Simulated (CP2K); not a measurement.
# CH3F (fluoromethane) at wB97X/def2-TZVPP, part 2 of 2

CP2K 2026.2. Earlier steps stand in the parts before.

## 3. The distorted shape at the same level

gas.inp reads:

```
&GLOBAL
   PROJECT gas
   RUN_TYPE ENERGY
   PRINT_LEVEL MEDIUM
&END GLOBAL

&FORCE_EVAL
   METHOD Quickstep
   &DFT
      BASIS_SET_FILE_NAME ./def2_tzvpp.basis
      POTENTIAL_FILE_NAME POTENTIAL
      &QS
         METHOD GAPW
         EPS_DEFAULT 1.0E-10
      &END QS
      &MGRID
         CUTOFF 280
         REL_CUTOFF 50
         NGRIDS 4
      &END MGRID
      &POISSON
         PERIODIC NONE
         POISSON_SOLVER MULTIPOLE
      &END POISSON
      &SCF
         SCF_GUESS ATOMIC
         EPS_SCF 1.0E-07
         MAX_SCF 80
         ADDED_MOS 5
         &DIAGONALIZATION
            ALGORITHM STANDARD
         &END DIAGONALIZATION
         &MIXING
            METHOD DIRECT_P_MIXING
            ALPHA 0.4
         &END MIXING
      &END SCF
      &XC
         &XC_FUNCTIONAL
            &HYB_GGA_XC_WB97X
            &END HYB_GGA_XC_WB97X
         &END XC_FUNCTIONAL
         &HF
            FRACTION 1.0
            &SCREENING
               EPS_SCHWARZ 1.0E-10
            &END SCREENING
            &INTERACTION_POTENTIAL
               POTENTIAL_TYPE MIX_CL
               SCALE_COULOMB 0.157706
               SCALE_LONGRANGE 0.842294
               OMEGA 0.3
            &END INTERACTION_POTENTIAL
            &MEMORY
               MAX_MEMORY 1050
            &END MEMORY
         &END HF
      &END XC
      &PRINT
         &MOMENTS
            PERIODIC F
            REFERENCE COM
            MAX_MOMENT 1
         &END MOMENTS
         &MO ON
            ENERGIES T
            OCCUPATION_NUMBERS T
            NDIGITS 6
            &EACH
               QS_SCF 0
            &END EACH
            ADD_LAST NUMERIC
         &END MO
         &LOWDIN ON
         &END LOWDIN
         &HIRSHFELD OFF
         &END HIRSHFELD
         &MO_MOLDEN ON
            NDIGITS 8
         &END MO_MOLDEN
      &END PRINT
   &END DFT
   &SUBSYS
      &CELL
         ABC 9 8.7 9
         PERIODIC NONE
      &END CELL
      &COORD
         C      4.361600     4.225692     4.515413
         F      5.506400     3.482291     4.339013
         H      3.493600     3.565891     4.449613
         H      4.291271     5.217708     3.501687
         H      4.392500     4.701292     5.498313
      &END COORD
      &KIND C
         BASIS_SET def2-TZVPP
         POTENTIAL ALL
         LEBEDEV_GRID 194
         RADIAL_GRID 100
      &END KIND
      &KIND F
         BASIS_SET def2-TZVPP
         POTENTIAL ALL
         LEBEDEV_GRID 194
         RADIAL_GRID 100
      &END KIND
      &KIND H
         BASIS_SET def2-TZVPP
         POTENTIAL ALL
         LEBEDEV_GRID 194
         RADIAL_GRID 100
      &END KIND
   &END SUBSYS
&END FORCE_EVAL
```

Started as:

```console
$ OMP_NUM_THREADS=1 cp2k.psmp -i gas.inp > gas.out 2>&1
```

Log:

```text
CP2K| version string:                                       CP2K version 2026.2
 CP2K| Input file name                                                   gas.inp

 GLOBAL| Basis set file name                                  ./def2_tzvpp.basis
 GLOBAL| Potential file name                                           POTENTIAL
 GLOBAL| Coordinate file name                                      __STD_INPUT__
 GLOBAL| Method name                                                        CP2K
 GLOBAL| Project name                                                        gas
 GLOBAL| Run type                                                         ENERGY
 GLOBAL| FFT library                                                       FFTW3
 GLOBAL| Diagonalization library                                       ScaLAPACK
 GLOBAL| Global print level                                               MEDIUM
 GLOBAL| Total number of message passing processes                             1
 GLOBAL| Number of threads for this process                                    1
 GLOBAL| CPU model name                                                  UNKNOWN

 CELL| Volume [angstrom^3]:                                           704.700000
 CELL| Vector a [angstrom]:       9.000     0.000     0.000   |a| =     9.000000
 CELL| Vector b [angstrom]:       0.000     8.700     0.000   |b| =     8.700000
 CELL| Vector c [angstrom]:       0.000     0.000     9.000   |c| =     9.000000
 CELL| Angle (b,c), alpha [degree]:                                    90.000000
 CELL| Angle (a,c), beta  [degree]:                                    90.000000
 CELL| Angle (a,b), gamma [degree]:                                    90.000000
 CELL| Numerically orthorhombic:                                             YES
 CELL| Periodicity                                                          NONE

 GENERATE|  Preliminary Number of Bonds generated:                             0
 GENERATE|  Achieved consistency in connectivity generation.

 PW_GRID| Information for grid number                                          1
 PW_GRID| Cutoff [a.u.]                                                     39.3
 PW_GRID| spherical cutoff:                                                   NO
 PW_GRID|   Bounds   1              0      49                Points:          50
 PW_GRID|   Bounds   2              0      49                Points:          50
 PW_GRID|   Bounds   3              0      49                Points:          50
 PW_GRID| Volume element (a.u.^3)  0.3804E-01     Volume (a.u.^3)      4755.5514
 PW_GRID| Grid span                                                    HALFSPACE

 DFT| Spin restricted Kohn-Sham (RKS) calculation                            RKS
 DFT| Multiplicity                                                             1
 DFT| Number of spin states                                                    1
 DFT| Charge                                                                   0
 DFT| Self-interaction correction (SIC)                                       NO
 DFT| Cutoffs: density                                              1.000000E-10
 DFT|          gradient                                             1.000000E-10
 DFT|          tau                                                  1.000000E-10
 DFT|          cutoff_smoothing_range                               0.000000E+00
 DFT| XC density smoothing                                                  NONE
 DFT| XC derivatives                                                          PW

 FUNCTIONAL| HYB_GGA_XC_WB97X:
 FUNCTIONAL| {scale=1.000, spin-unpolarized}

[... 218 lines left out ...]
  Step     Update method      Time    Convergence         Total energy    Change
[... 1 line left out ...]
  Decoupling Energy:                                               0.0000003649
[... 2 lines left out ...]
  Decoupling Energy:                                               0.0000765669
[... 1 line left out ...]
  Decoupling Energy:                                               0.0001310940
[... 1 line left out ...]
  Decoupling Energy:                                               0.0001589792
[... 1 line left out ...]
  Decoupling Energy:                                               0.0001728210
[... 1 line left out ...]
  Decoupling Energy:                                               0.0001834781
[... 1 line left out ...]
  Decoupling Energy:                                               0.0001804903
[... 1 line left out ...]
  Decoupling Energy:                                               0.0001856212
[... 1 line left out ...]
  Decoupling Energy:                                               0.0001858110
[... 1 line left out ...]
  Decoupling Energy:                                               0.0001858700
[... 1 line left out ...]
  Decoupling Energy:                                               0.0001858676
[... 1 line left out ...]
  Decoupling Energy:                                               0.0001858802
[... 1 line left out ...]
  Decoupling Energy:                                               0.0001858806
[... 1 line left out ...]
  Decoupling Energy:                                               0.0001858810
[... 2 lines left out ...]
  *** SCF run converged in    14 steps ***

  Electronic density on regular grids:        -13.3533680515        4.6466319485
  Core density on regular grids:               18.0000000000        0.0000000000
  Hard and soft densities (Lebedev):          -30.6885574909      -26.0419254511
  Total Rho_soft + Rho1_hard - Rho1_soft      -18.0000000913
  Total charge density (r-space):              -0.0000000913
  Total Rho_soft + Rho0_soft (g-space):        -0.0000001369

  Overlap energy of the core charge distribution:               0.00000165846052
  Self energy of the core charge distribution:               -137.90755818045756
  Core Hamiltonian energy:                                    -10.66009606833013
  Hartree energy:                                              34.94224450542965
  Exchange-correlation energy:                                 -3.92447414234936
  Hartree-Fock Exchange energy:                                -4.95161362893502

  GAPW| Exc from hard and soft atomic rho1:                    -8.00253576395367
  GAPW| local Eh = 1 center integrals:                         -9.22643196679157

  Total energy:                                              -139.73046358692713

 MO| EIGENVALUES AND OCCUPATION NUMBERS
 MO|
 MO|  Index      Eigenvalue [a.u.]        Eigenvalue [eV]             Occupation
 MO|      1             -24.728448            -672.895285               2.000000
 MO|      2             -10.358420            -281.866934               2.000000
 MO|      3              -1.323182             -36.005617               2.000000
[... 10 lines of this table left out ...]
 MO|     14               0.291140               7.922324               0.000000
 MO| Sum:                                                              18.000000
 MO| E(Fermi):           -0.430377 a.u.        -11.711163 eV
 MO| Band gap:            0.536780 a.u.         14.606538 eV

 !-----------------------------------------------------------------------------!
                     Mulliken Population Analysis

 #  Atom  Element  Kind  Atomic population                           Net charge
       1     C        1          6.047213                             -0.047213
       2     F        2          9.229468                             -0.229468
       3     H        3          0.886708                              0.113292
       4     H        3          0.948900                              0.051100
       5     H        3          0.887711                              0.112289
 # Total charge                             18.000000                 -0.000000

 !-----------------------------------------------------------------------------!

 LOWDIN POPULATION ANALYSIS

 #  Atom  Element  Kind  Atomic population                           Net charge
       1     C        1          6.126758                             -0.126758
       2     F        2          8.907166                              0.092834
       3     H        3          1.015753                             -0.015753
       4     H        3          0.934521                              0.065479
       5     H        3          1.015802                             -0.015802
 # Total charge                             18.000000                 -0.000000

 ELECTRIC/MAGNETIC MOMENTS
  Reference Point [Bohr]              9.39910776      7.24638831      8.34139937
  Charges
    Electronic=    -18.00000000    Core=    18.00000000    Total=    -0.00000000
  Dipoles are based on the traditional operator.
  Dipole moment [Debye]
    X= -0.1444993E+01 Y=  0.7270904E+00 Z=  0.4528694E+00  Total=      1.6798083

 ENERGY| Total FORCE_EVAL ( QS ) energy [hartree]           -139.730463586927129

 MEMORY| Estimated peak process memory [MiB]                                 553

 -------------------------------------------------------------------------------
 ----                             MULTIGRID INFO                            ----
 -------------------------------------------------------------------------------
 count for grid        1:           8307          cutoff [a.u.]          140.00
 count for grid        2:           1596          cutoff [a.u.]           46.67
 count for grid        3:            451          cutoff [a.u.]           15.56
 count for grid        4:             64          cutoff [a.u.]            5.19
 total gridlevel count  :          10418

 -------------------------------------------------------------------------------
 -                                                                             -
 -                                T I M I N G                                  -
 -                                                                             -
 -------------------------------------------------------------------------------
 SUBROUTINE                       CALLS  ASD         SELF TIME        TOTAL TIME
                                MAXIMUM       AVERAGE  MAXIMUM  AVERAGE  MAXIMUM
 CP2K                                 1  1.0    0.011    0.011   19.880   19.880
 qs_energies                          1  2.0    0.000    0.000   19.587   19.587
 scf_env_do_scf                       1  3.0    0.000    0.000   19.439   19.439
 scf_env_do_scf_inner_loop           14  4.0    0.001    0.001   19.439   19.439
 qs_ks_update_qs_env                 14  5.0    0.000    0.000   18.282   18.282
 rebuild_ks_matrix                   14  6.0    0.000    0.000   18.281   18.281
 qs_ks_build_kohn_sham_matrix        14  7.0    0.002    0.002   18.281   18.281
 hfx_ks_matrix                       14  8.0    0.000    0.000    7.775    7.775
 integrate_four_center               14  9.0    0.003    0.003    7.774    7.774
 qs_vxc_create                       14  8.0    0.000    0.000    5.257    5.257
 xc_vxc_pw_create                    14  9.0    0.056    0.056    5.257    5.257
 integrate_four_center_main          14 10.0    0.002    0.002    5.257    5.257
 integrate_four_center_bin           14 11.0    5.255    5.255    5.255    5.255
 fft_wrap_pw1pw2                    257 10.3    0.004    0.004    4.177    4.177
 fft_wrap_pw1pw2_140                170 11.7    0.038    0.038    4.053    4.053
 -------------------------------------------------------------------------------

 -------------------------------------------------------------------------------
```

Wall time 20 s (1 thread of Arm Neoverse V1, shared host); peak memory 0.54 GiB.

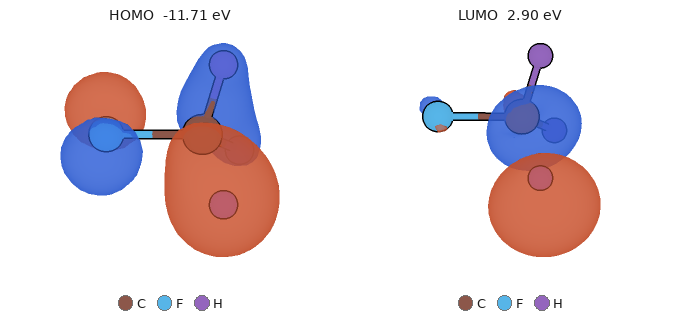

Frontier orbitals of this run, surfaces at ±0.2 Å^-3/2.

## 4. Results

What follows sums up all 2 parts.

Level: wB97X/def2-TZVPP.

| quantity | value |
| --- | --- |
| first shape: total energy | -139.76880 Eh |
| first shape: dipole moment | 1.83 D |
| first shape: HOMO energy | -12.34 eV |
| first shape: LUMO energy | 3.84 eV |
| first shape: HOMO–LUMO gap | 16.18 eV |
| distorted shape: total energy | -139.73046 Eh |
| distorted shape: dipole moment | 1.68 D |
| distorted shape: HOMO energy | -11.71 eV |
| distorted shape: LUMO energy | 2.90 eV |
| distorted shape: HOMO–LUMO gap | 14.61 eV |
| energy change with the C1–H4 bond stretched from 1.092 to 1.420 Å | 1.043 eV |

**Reading.** With the C1–H4 bond stretched from 1.092 to 1.420 Å the energy rises by 1.04 eV (24 kcal/mol). The first shape isn't relaxed at this level, so the change isn't measured from a minimum. Experiment gives 1.85 D for the dipole moment (NIST CCCBDB), so the computed value is 0.02 D (1.3 %) too low.
